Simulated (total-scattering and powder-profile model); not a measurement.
# Preferred orientation in the powder pattern of BaRh₂Ge₂

BaRh₂Ge₂ in the tetragonal space group I4/mmm, with a = 4.185 Å and c = 12.329 Å (computed by DFT). The lines were simulated for Cu Kα₁ and Kα₂ radiation, once for crystallites that point in all directions alike and once for a sample with a preferred orientation. Lines that stand closer than their width are drawn as one, and each pattern is scaled to its own strongest.

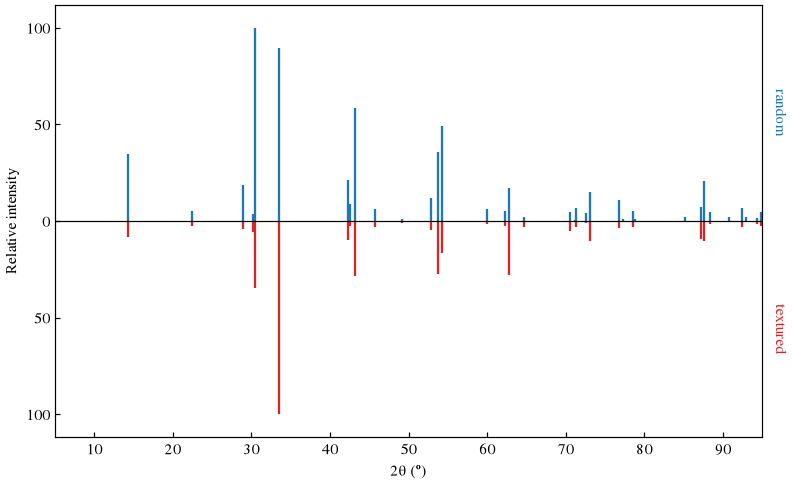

(103) at 30.5° changes most, from 100 % to 35 % of the strongest peak. The texture follows the March–Dollase function with parameter 0.5, under 1: crystallites lie mostly with (111) planes parallel to the sample's surface, as plates do, and reflections of planes near to them gain. Positions don't change, so such a pattern still fits the lattice but not the intensities that the structure alone would give. The structure is taken as given: this run doesn't tell whether it is the form that the compound takes at room conditions.
